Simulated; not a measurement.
## Geometry relaxation, with input and output: Al7In9Sb16 (charge −1) (part 1 of 3)

System: Al7In9Sb16 (defect cell, 32 atoms in the cell, total charge −1).
Method: DFT PBE, scalar-relativistic, plane waves, PAW, spin-polarised.

The structure derives from a Materials Project entry. It belongs to a series of runs on one base structure; here: In on a Al site (a), charge -1, atoms relaxed at the host's cell.

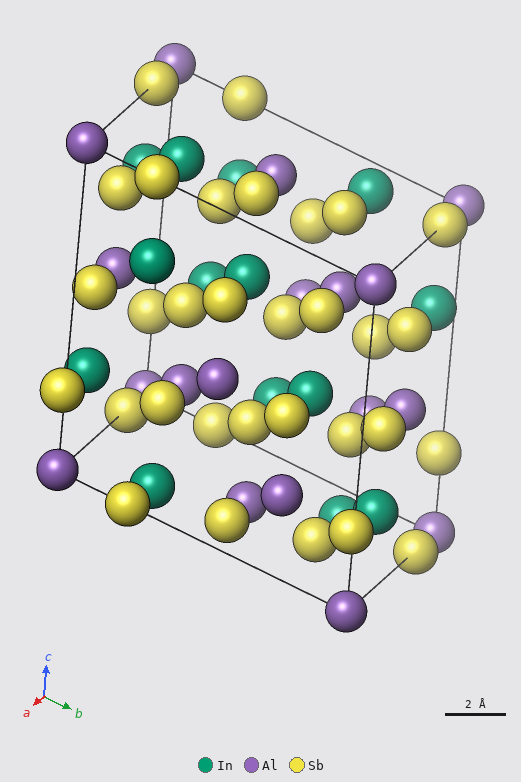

Figure 1. The starting structure (spheres-only view of the cell of the calculation, seen slightly off an axis). An atom can appear more than once, as a periodic image.

Input file
```yaml
crystal:
  lattice:
    - [0.0, 9.0766373438, 6.4307108723]
    - [9.0766373438, 0.0, -6.4307108723]
    - [-9.0766373438, 0.0, -6.4307108723]
  atoms:
    - { symbol: In, position: [0.0, 0.25, 0.75], spin: 0.2 }
    - { symbol: Al, position: [0.4959019923, 0.9975684173, 0.4975684173] }
    - { symbol: Al, position: [0.0, 0.5024315827, 0.498333575] }
    - { symbol: Al, position: [0.0, -0.001666425, 1.0024315827] }
    - { symbol: Al, position: [0.5, 0.75, 0.75] }
    - { symbol: Al, position: [0.5, 0.25, 0.25] }
    - { symbol: Al, position: [0.0, 0.75, 0.25] }
    - { symbol: Al, position: [0.5040980077, 0.501666425, 1.001666425] }
    - { symbol: In, position: [0.2518390187, 0.2504006202, 0.4982962037] }
    - { symbol: In, position: [0.7481609813, -0.0014383985, 0.246457185] }
    - { symbol: In, position: [0.2521044165, 0.5017037963, 0.253542815] }
    - { symbol: In, position: [0.2518390187, -0.0017037963, 0.7504006202] }
    - { symbol: In, position: [0.7481609813, 0.746457185, 0.4985616015] }
    - { symbol: In, position: [0.7478955835, 0.2495993798, 0.0014383985] }
    - { symbol: In, position: [0.2521044165, 0.753542815, 0.0017037963] }
    - { symbol: In, position: [0.7478955835, 0.5014383985, 0.7495993798] }
    - { symbol: Sb, position: [0.2504337837, 0.5095068658, 0.5104547868] }
    - { symbol: Sb, position: [0.7495662163, 0.2590730821, 0.2600210031] }
    - { symbol: Sb, position: [0.2478531269, 0.7571682683, 0.2571682683] }
    - { symbol: Sb, position: [0.2622277757, 0.2590944923, 0.7590944923], spin: 0.2 }
    - { symbol: Sb, position: [0.7377722243, -0.0031332833, 0.4968667167], spin: 0.2 }
    - { symbol: Sb, position: [0.7521468731, 0.5093151414, 0.0093151414] }
    - { symbol: Sb, position: [0.2504337837, 0.0104547868, 0.0095068658] }
    - { symbol: Sb, position: [0.7495662163, 0.7600210031, 0.7590730821] }
    - { symbol: Sb, position: [0.0, 0.9906848586, 0.2428317317] }
    - { symbol: Sb, position: [0.499052079, 0.7399789969, 0.9895452132] }
    - { symbol: Sb, position: [0.0, 0.2409055077, 1.0031332833], spin: 0.2 }
    - { symbol: Sb, position: [0.0, 0.7428317317, 0.4906848586] }
    - { symbol: Sb, position: [0.499052079, 0.4895452132, 0.2399789969] }
    - { symbol: Sb, position: [0.500947921, 0.9904931342, 0.7409269179] }
    - { symbol: Sb, position: [0.0, 0.5031332833, 0.7409055077], spin: 0.2 }
    - { symbol: Sb, position: [0.500947921, 0.2409269179, 0.4904931342] }
  host:
    lattice:
      - [4.5383186719, 0.0, 0.0]
      - [0.0, 4.5383186719, 0.0]
      - [0.0, 0.0, 6.4307108723]
    atoms:
      - { symbol: Al, position: [0.0, 0.0, 0.0] }
      - { symbol: In, position: [0.5, 0.5, 0.5] }
      - { symbol: Sb, position: [0.0, 0.5, 0.2323865337] }
      - { symbol: Sb, position: [0.5, 0.0, 0.7676134663] }
total_charge: -1
basis:
  ecutwfc: 420
  xc_grid: 2
kpoints:
  mp_grid: { grid: [2, 2, 2], shift: [0.5, 0.5, 0.5] }
hamiltonian:
  xc: pbe
scf:
  occupations: { method: gaussian, width: 0.02 }
output:
  forces: true
  stress: false
  eigenvalues: true
  populations: true
  charged_corrections:
    defect_position: [0.0, 0.25, 0.75]
    epsilon: [[18.0148, 0.0, 0.0], [0.0, 18.0148, 0.0], [0.0, 0.0, 16.9512]]
  write_density: true
  write_potential: true
  elf: true
  volumetric_format: npy
magnetization:
  spin_polarized: true
relax:
  adjacent_minimum: "off"
  f_tol: 0.025
  max_steps: 45
```

Run on 4 threads of Intel Xeon (Sapphire Rapids), 32 GiB of memory available, shared host.

Launched with:
```bash
dft run input.yaml --threads 4 --pin off --max-ram 10240MiB --backend cpu --events-out ev --progress --plain --runs-dir out
```

The program's output
```
Engine: dft, x86_64-unknown-linux-gnu
Pseudopotentials: kind: paw
Pseudopotential: In, paw, valence charge 13, recommended cutoff 420 eV (normal), In.paw
Pseudopotential: Al, paw, valence charge 3, recommended cutoff 420 eV (normal), Al.paw
Pseudopotential: Sb, paw, valence charge 15, recommended cutoff 420 eV (normal), Sb.paw
Functional definition: PBE
  parameter kappa = 0.804
  parameter beta = 0.06672455060314922
  exchange = pbe_x(kappa = kappa, mu = beta*pi^2/3)
  correlation = pbe_c(beta = beta)
Crystal: 32 atoms, lattice volume = 1059.593 Å³
Basis set: ecut = 420 eV, 20833 PW (Γ), exchange–correlation on 150×150×150 points (8 copies of the dense FFT grid, shifted against one another)
Bands: 228, of which v1, the nominal top of the filled ones, is band 190 counted from 1 (189 counted from 0)
Symmetry: 8 space group operations
Space group: I-42m (ITA 121), of the structure as read, at distance tolerance 1.0e-4 Å
Magnetic group: BNS 121.327 (UNI 987), of the structure as read, at distance tolerance 1.0e-4 Å
k-points: 3 of 8 (time reversal used)
Non-local potential: In, projectors of the file, l = 0: 2, l = 1: 2, l = 2: 2, l = 3: 2
Non-local potential: Al, projectors of the file, l = 0: 2, l = 1: 2, l = 2: 1
Non-local potential: Sb, projectors of the file, l = 0: 2, l = 1: 2, l = 2: 2, l = 3: 2
PAW form: soft (Blöchl's): semilocal exchange-correlation on the pseudo side does not see the compensation charge
PAW one-centre angular grid: In, 590 points (default); XC on 64 Gauss nodes
PAW one-centre angular grid: Al, 110 points (default); XC on 64 Gauss nodes
PAW one-centre angular grid: Sb, 590 points (default); XC on 64 Gauss nodes
Initial density: superposition of atomic densities (chi_scale 0.1, normalization cell)
Starting moments: Σ|m| = 1 μB on 5 of 32 sites
Initial wavefunctions: pseudopotential atomic-orbital guess
Functional: x = pbe(κ = 0.804, μ = 0.2195149727645171), c = pbe(β = 0.06672455060314922)
iter 1 solved again at ethr=2.09e-3 eV; its pass at ethr=3.10e-3 eV (dr2=7.93e0 eV) is discarded
SCF iter   1: F=—  HF=-157893.162242 eV  |F-HF|=—  |Δ(HF+E_count)|=         —  Δρ=1.29e-2 (↑1.29e-2 ↓1.23e-2)  dr2=7.93e0  dr2_m=1.45e-1  M=0.142 μB ∫|m|=0.149 μB  β_m=0.30  ethr=2.09e-3  ⟨swp⟩=2.3  Hψ=7043  notcnv=0
preconditioner: auto → Resta (q_TF=auto, 2.299 Å⁻¹)  ε∞=3.4  [insulator: Δε(μ)=0.044 eV  Ē_g=11.012 eV  σ=0.020 eV  W_gap=0.50  n_scr=224 (ndim 8)  ℏωp=16.9 eV  f_vac=0.001  D(μ)=34.35/eV (n_scr^D=248)  ε∞_Penn≈3.4]
spin=Collinear: Resta preconditioning applied to the charge; magnetization (m = ρ↑ − ρ↓) channel mixes plain (no charge-response kernel on spin).
SCF iter   2: F=—  HF=-157892.223119 eV  |F-HF|=—  |Δ(HF+E_count)|=   9.39e-1  Δρ=9.42e-3 (↑9.42e-3 ↓9.17e-3)  dr2=3.84e0  dr2_m=7.26e-2  M=0.081 μB ∫|m|=0.096 μB  β_m=0.30  ethr=2.09e-3  ⟨swp⟩=2.7  Hψ=1600  notcnv=0
preconditioner: auto → Kerker (q_TF=auto, 2.299 Å⁻¹)  [metal: Δε(μ)=0.005 eV  Ē_g=11.208 eV  σ=0.020 eV  W_gap=0.15  n_scr=224 (ndim 8)  ℏωp=16.9 eV  f_vac=0.004  D(μ)=29.40/eV (n_scr^D=200)]
spin=Collinear: Kerker preconditioning applied to the charge; magnetization (m = ρ↑ − ρ↓) channel mixes plain (no charge-response kernel on spin).
SCF iter   3: F=—  HF=-157891.862117 eV  |F-HF|=—  |Δ(HF+E_count)|=   3.61e-1  Δρ=4.21e-3 (↑3.71e-3 ↓4.21e-3)  dr2=7.63e-1  dr2_m=3.61e-2  M=0.092 μB ∫|m|=0.099 μB  β_m=0.30  ethr=1.01e-3  ⟨swp⟩=4.0  Hψ=2486  notcnv=0
SCF iter   4: F=—  HF=-157891.777148 eV  |F-HF|=—  |Δ(HF+E_count)|=   8.50e-2  Δρ=1.86e-3 (↑1.86e-3 ↓1.84e-3)  dr2=1.19e-1  dr2_m=1.80e-2  M=0.075 μB ∫|m|=0.082 μB  β_m=0.30  ethr=2.01e-4  ⟨swp⟩=3.0  Hψ=2328  notcnv=0  defer=176
SCF iter   5: F=—  HF=-157891.777670 eV  |F-HF|=—  |Δ(HF+E_count)|=   5.22e-4  Δρ=1.38e-3 (↑1.38e-3 ↓1.35e-3)  dr2=6.19e-2  dr2_m=8.97e-3  M=0.067 μB ∫|m|=0.073 μB  β_m=0.30  ethr=3.15e-5  ⟨swp⟩=2.0  Hψ=1215  notcnv=0  defer=176
SCF iter   6: F=—  HF=-157891.783576 eV  |F-HF|=—  |Δ(HF+E_count)|=   5.91e-3  Δρ=7.65e-4 (↑7.65e-4 ↓7.51e-4)  dr2=6.99e-3  dr2_m=4.47e-3  M=0.059 μB ∫|m|=0.064 μB  β_m=0.30  ethr=1.63e-5  ⟨swp⟩=2.3  Hψ=1906  notcnv=0  defer=176
SCF iter   7: F=—  HF=-157891.786771 eV  |F-HF|=—  |Δ(HF+E_count)|=   3.19e-3  Δρ=5.36e-4 (↑5.34e-4 ↓5.36e-4)  dr2=4.02e-3  dr2_m=2.23e-3  M=0.054 μB ∫|m|=0.059 μB  β_m=0.30  ethr=1.84e-6  ⟨swp⟩=2.0  Hψ=1214  notcnv=0  defer=176
Mixer restart at iter 7: flushing history
spin-set hold released at iteration 7 (site moments contracting): the magnetisation degrees of freedom join the quasi-Newton model from the next iteration; the mixer history was flushed
SCF iter   8: F=—  HF=-157891.787632 eV  |F-HF|=—  |Δ(HF+E_count)|=   8.61e-4  Δρ=3.92e-4 (↑3.85e-4 ↓3.92e-4)  dr2=2.91e-3  dr2_m=1.11e-3  M=0.051 μB ∫|m|=0.054 μB  β_m=0.65  ethr=1.06e-6  ⟨swp⟩=1.0  Hψ=1192  notcnv=0  defer=176
SCF iter   9: F=—  HF=-157891.789655 eV  |F-HF|=—  |Δ(HF+E_count)|=   2.02e-3  Δρ=6.49e-5 (↑6.49e-5 ↓6.42e-5)  dr2=5.71e-4  dr2_m=4.35e-6  M=0.036 μB ∫|m|=0.038 μB  β_m=0.82  ethr=7.68e-7  ⟨swp⟩=2.0  Hψ=1615  notcnv=0  defer=176
SCF iter  10: F=—  HF=-157891.790083 eV  |F-HF|=—  |Δ(HF+E_count)|=   4.28e-4  Δρ=2.55e-5 (↑2.55e-5 ↓2.49e-5)  dr2=1.16e-4  dr2_m=4.52e-7  M=0.027 μB ∫|m|=0.028 μB  β_m=0.91  ethr=1.51e-7  ⟨swp⟩=2.0  Hψ=1615  notcnv=0  defer=176
SCF iter  11: F=—  HF=-157891.790135 eV  |F-HF|=—  |Δ(HF+E_count)|=   5.17e-5  Δρ=9.46e-6 (↑9.46e-6 ↓7.96e-6)  dr2=1.49e-5  dr2_m=8.95e-8  M=0.018 μB ∫|m|=0.020 μB  β_m=0.96  ethr=4.12e-9  ⟨swp⟩=16.3  Hψ=12507  notcnv=0
SCF iter  12: F=-157891.790134 eV  HF=-157891.790135 eV  |F-HF|=8.72e-7  |Δ(HF+E_count)|=   4.49e-7  Δρ=4.00e-6 (↑4.00e-6 ↓3.47e-6)  dr2=2.69e-6  dr2_m=3.58e-8  M=0.014 μB ∫|m|=0.015 μB  ethr=3.94e-9  ⟨swp⟩=11.7  Hψ=10032  notcnv=0
WARN: the starting moments were not kept: the SCF closed with an absolute magnetisation of 1.4e-2 μB, where they sum to 1 μB in size (5 sites). That is at most 0.1 of that sum. Measured as dr2_m measures the in/out step, that magnetisation stands 1.0e-6 eV from none, at or under the dr2_threshold of 1.6e-5 eV: it is no larger than a step whose dr2_m would equal this threshold. The system may hold no moment; this SCF shows only that its start led to no more than that. To try another start: raise the starting moments (crystal.atoms[].spin, magnetization.per_species, magnetization.initial_magnetization, or on a non-collinear deck that types none of these the spinor_matrix: blocks that start its atoms; where the total moment is fixed, keep their sum and leave initial_magnetization as it is; typed ones take the place of any that the run laid by itself, positive ones on a crystal's lanthanoids without a Hubbard term where scf.initial_density.shell_occupations: [] is typed) or, if the notice of its spin-set hold's release reads "site moments contracting" or "site moments show no strong build", lengthen the hold (scf.mixing.spin_hold: { on: { confirm: 4 } }). Each may lead to a state that holds a moment. A second SCF, from the converged charge density, with the starting moments and any scf.initial_density.shell_occupations laid on it anew, would have followed, and was not run: the deck does not ask for one (magnetization.retry_lost_moments is false, the default). To let it run, set magnetization.retry_lost_moments: true and run the deck again, where that key's refused combinations let it; where memory then withholds it, that run's warning says so.
SCF 1 converged in 12 iterations: F = -157891.790134 eV  dr2 = 2.69e-6
  greatest PAW one-centre occupation: 0.995 electrons in one spin orbital (limit 2), on the Sb atom at site 30 (counted from 0), in its partial waves of l = 2
relax step   1: F+E_penalty+E_count = -157891.79013408 eV  Δ(F+E_penalty+E_count) = +0.000e0 eV  max|allowed force component| = 6.219e-2 eV/Å  Δτ_max = 0.0000 Å  (12 SCF iters, dr2 threshold 1.56e-5 eV, accepted)
Initial density: handed on by an earlier stage of this run
Starting moments: Σ|m| = 1 μB on 5 of 32 sites; this step starts from the density that it was given
Initial wavefunctions: those handed on with the density
iter 1 solved again at ethr=1.70e-6 eV; its pass at ethr=3.10e-3 eV (dr2=6.46e-3 eV) is discarded
SCF iter   1: F=—  HF=-157891.790355 eV  |F-HF|=—  |Δ(HF+E_count)|=         —  Δρ=5.08e-4 (↑4.84e-4 ↓5.08e-4)  dr2=7.33e-3  dr2_m=3.49e-4  M=0.014 μB ∫|m|=0.017 μB  β_m=0.30  ethr=1.70e-6  ⟨swp⟩=3.0  Hψ=3959  notcnv=0  defer=176
preconditioner: auto → Kerker (q_TF=auto, 2.299 Å⁻¹)  [metal: Δε(μ)=0.001 eV  Ē_g=11.395 eV  σ=0.020 eV  W_gap=0.03  n_scr=224 (ndim 8)  ℏωp=16.9 eV  f_vac=0.055  D(μ)=28.97/eV (n_scr^D=200)]
spin=Collinear: Kerker preconditioning applied to the charge; magnetization (m = ρ↑ − ρ↓) channel mixes plain (no charge-response kernel on spin).
SCF iter   2: F=—  HF=-157891.790004 eV  |F-HF|=—  |Δ(HF+E_count)|=   3.51e-4  Δρ=3.81e-4 (↑3.64e-4 ↓3.81e-4)  dr2=4.58e-3  dr2_m=1.75e-4  M=0.013 μB ∫|m|=0.016 μB  β_m=0.65  ethr=1.70e-6  ⟨swp⟩=1.0  Hψ=1192  notcnv=0  defer=176
SCF iter   3: F=—  HF=-157891.789439 eV  |F-HF|=—  |Δ(HF+E_count)|=   5.65e-4  Δρ=3.91e-5 (↑3.58e-5 ↓3.91e-5)  dr2=9.01e-5  dr2_m=2.88e-6  M=0.010 μB ∫|m|=0.011 μB  β_m=0.81  ethr=1.21e-6  ⟨swp⟩=2.0  Hψ=1478  notcnv=0  defer=176
SCF iter   4: F=—  HF=-157891.789856 eV  |F-HF|=—  |Δ(HF+E_count)|=   4.17e-4  Δρ=1.21e-5 (↑1.20e-5 ↓1.21e-5)  dr2=1.54e-5  dr2_m=5.26e-8  M=0.008 μB ∫|m|=0.009 μB  β_m=0.91  ethr=2.38e-8  ⟨swp⟩=2.5  Hψ=1846  notcnv=0  defer=176
SCF iter   5: F=—  HF=-157891.789858 eV  |F-HF|=—  |Δ(HF+E_count)|=   2.15e-6  Δρ=4.34e-6 (↑4.34e-6 ↓4.19e-6)  dr2=1.70e-6  dr2_m=1.16e-8  M=0.006 μB ∫|m|=0.006 μB  β_m=0.95  ethr=4.06e-9  ⟨swp⟩=2.0  Hψ=1570  notcnv=0  defer=176
SCF iter   6: F=—  HF=-157891.789859 eV  |F-HF|=—  |Δ(HF+E_count)|=   8.46e-7  Δρ=1.93e-6 (↑1.93e-6 ↓1.93e-6)  dr2=3.45e-7  dr2_m=5.04e-9  M=0.005 μB ∫|m|=0.005 μB  β_m=0.98  ethr=4.49e-10  ⟨swp⟩=2.2  Hψ=1894  notcnv=0  defer=176
iter 7 did not close the SCF: its close was put off for a magnetic moment that had not settled (scf_convergence_deferred on its scf_iter line)
SCF iter   7: F=-157891.789859 eV  HF=-157891.789859 eV  |F-HF|=2.54e-8  |Δ(HF+E_count)|=   2.52e-7  Δρ=8.65e-7 (↑8.03e-7 ↓8.65e-7)  dr2=5.56e-8  dr2_m=2.77e-9  M=0.004 μB ∫|m|=0.004 μB  β_m=0.99  ethr=2.64e-11  ⟨swp⟩=16.0  Hψ=9792  notcnv=0
iter 8 did not close the SCF: its close was put off for a magnetic moment that had not settled (scf_convergence_deferred on its scf_iter line)
SCF iter   8: F=-157891.789859 eV  HF=-157891.789859 eV  |F-HF|=6.02e-9  |Δ(HF+E_count)|=   5.73e-8  Δρ=4.87e-7 (↑4.87e-7 ↓4.81e-7)  dr2=1.28e-8  dr2_m=1.49e-9  M=0.003 μB ∫|m|=0.003 μB  β_m=0.99  ethr=1.47e-11  ⟨swp⟩=6.0  Hψ=7446  notcnv=0
iter 9 did not close the SCF: its close was put off for a magnetic moment that had not settled (scf_convergence_deferred on its scf_iter line)
SCF iter   9: F=-157891.789859 eV  HF=-157891.789859 eV  |F-HF|=2.24e-9  |Δ(HF+E_count)|=   2.32e-8  Δρ=2.96e-7 (↑2.71e-7 ↓2.96e-7)  dr2=1.68e-9  dr2_m=6.39e-10  M=0.002 μB ∫|m|=0.002 μB  β_m=1.00  ethr=3.38e-12  ⟨swp⟩=6.0  Hψ=7141  notcnv=0
SCF iter  10: F=-157891.789859 eV  HF=-157891.789859 eV  |F-HF|=9.90e-10  |Δ(HF+E_count)|=   8.29e-9  Δρ=1.78e-7 (↑1.78e-7 ↓1.69e-7)  dr2=2.66e-10  dr2_m=2.53e-10  M=0.001 μB ∫|m|=0.001 μB  ethr=1.00e-12  ⟨swp⟩=5.0  Hψ=6582  notcnv=0
the starting moments were not kept: the SCF closed with an absolute magnetisation of 1.1e-3 μB, where they sum to 1 μB in size (5 sites). That is at most 0.1 of that sum. Measured as dr2_m measures the in/out step, that magnetisation stands 6.5e-9 eV from none, at or under the dr2_threshold of 1.0e-7 eV: it is no larger than a step whose dr2_m would equal this threshold.
SCF 2 converged in 10 iterations: F = -157891.789859 eV  dr2 = 2.66e-10
  greatest PAW one-centre occupation: 0.995 electrons in one spin orbital (limit 2), on the Sb atom at site 20 (counted from 0), in its partial waves of l = 2
relax step   2: F+E_penalty+E_count = -157891.78985946 eV  Δ(F+E_penalty+E_count) = +2.746e-4 eV  max|allowed force component| = 5.823e-2 eV/Å  Δτ_max = 0.0254 Å  (10 SCF iters, rejected (line search))
SCF iter   1: F=—  HF=-157891.794077 eV  |F-HF|=—  |Δ(HF+E_count)|=         —  Δρ=2.57e-4 (↑2.46e-4 ↓2.57e-4)  dr2=1.94e-3  dr2_m=8.22e-5  M=0.001 μB ∫|m|=0.002 μB  β_m=0.30  ethr=5.21e-6  ⟨swp⟩=4.0  Hψ=2708  notcnv=0  defer=176
preconditioner: auto → Resta (q_TF=auto, 2.299 Å⁻¹)  ε∞=3.2  [insulator: Δε(μ)=0.070 eV  Ē_g=11.408 eV  σ=0.020 eV  W_gap=0.51  n_scr=224 (ndim 8)  ℏωp=16.9 eV  f_vac=0.055  D(μ)=30.31/eV (n_scr^D=200)  ε∞_Penn≈3.2]
spin=Collinear: Resta preconditioning applied to the charge; magnetization (m = ρ↑ − ρ↓) channel mixes plain (no charge-response kernel on spin).
SCF iter   2: F=—  HF=-157891.793950 eV  |F-HF|=—  |Δ(HF+E_count)|=   1.27e-4  Δρ=1.86e-4 (↑1.79e-4 ↓1.86e-4)  dr2=9.69e-4  dr2_m=4.12e-5  M=0.001 μB ∫|m|=0.002 μB  β_m=0.65  ethr=5.12e-7  ⟨swp⟩=1.0  Hψ=1578  notcnv=0  defer=176
SCF iter   3: F=—  HF=-157891.793849 eV  |F-HF|=—  |Δ(HF+E_count)|=   1.01e-4  Δρ=1.64e-5 (↑1.64e-5 ↓1.61e-5)  dr2=1.08e-5  dr2_m=3.74e-8  M=0.001 μB ∫|m|=0.001 μB  β_m=0.72  ethr=2.56e-7  ⟨swp⟩=2.0  Hψ=1482  notcnv=0  defer=176
SCF iter   4: F=—  HF=-157891.794248 eV  |F-HF|=—  |Δ(HF+E_count)|=   3.99e-4  Δρ=4.95e-6 (↑4.95e-6 ↓4.85e-6)  dr2=1.24e-6  dr2_m=4.86e-9  M=0.000 μB ∫|m|=0.001 μB  β_m=0.75  ethr=2.85e-9  ⟨swp⟩=2.7  Hψ=2286  notcnv=0  defer=176
SCF iter   5: F=—  HF=-157891.794248 eV  |F-HF|=—  |Δ(HF+E_count)|=   3.96e-7  Δρ=1.71e-6 (↑1.71e-6 ↓1.70e-6)  dr2=1.81e-7  dr2_m=7.33e-10  M=0.000 μB ∫|m|=0.000 μB  β_m=0.83  ethr=3.28e-10  ⟨swp⟩=2.0  Hψ=2200  notcnv=0  defer=176
SCF iter   6: F=-157891.794249 eV  HF=-157891.794249 eV  |F-HF|=5.82e-9  |Δ(HF+E_count)|=   1.22e-7  Δρ=5.09e-7 (↑4.95e-7 ↓5.09e-7)  dr2=1.95e-8  dr2_m=3.41e-11  M=0.000 μB ∫|m|=0.000 μB  ethr=2.64e-11  ⟨swp⟩=15.5  Hψ=9135  notcnv=0
the starting moments were not kept: the SCF closed with an absolute magnetisation of 3.5e-4 μB, where they sum to 1 μB in size (5 sites). That is at most 0.1 of that sum. Measured as dr2_m measures the in/out step, that magnetisation stands 6.2e-10 eV from none, at or under the dr2_threshold of 1.0e-7 eV: it is no larger than a step whose dr2_m would equal this threshold.
SCF 3 converged in 6 iterations: F = -157891.794249 eV  dr2 = 1.95e-8
relax step   3: F+E_penalty+E_count = -157891.79424856 eV  Δ(F+E_penalty+E_count) = -4.114e-3 eV  max|allowed force component| = 2.340e-3 eV/Å  Δτ_max = 0.0124 Å  (6 SCF iters, accepted)
```

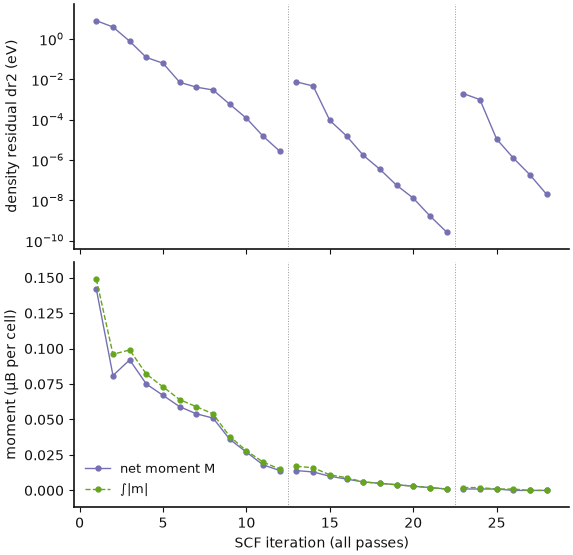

Figure 2. Convergence of the self-consistent field: density residual dr2 and magnetic moment against the SCF iteration. The dotted lines part the SCF passes of the relaxation: geometry steps, rejected trials and re-solves on a re-selected basis. The passes take 12, 10 and 6 iterations. The net moment goes from 0.1 to 0.0 μB per cell, and ∫|m| falls to zero.

Run time: the PBE relaxation behind this (32 atoms in its input) took 2.9 min of wall time on 4 threads of Intel Xeon Platinum 8488C (Sapphire Rapids). The machine was shared with other jobs. The program was a development build.
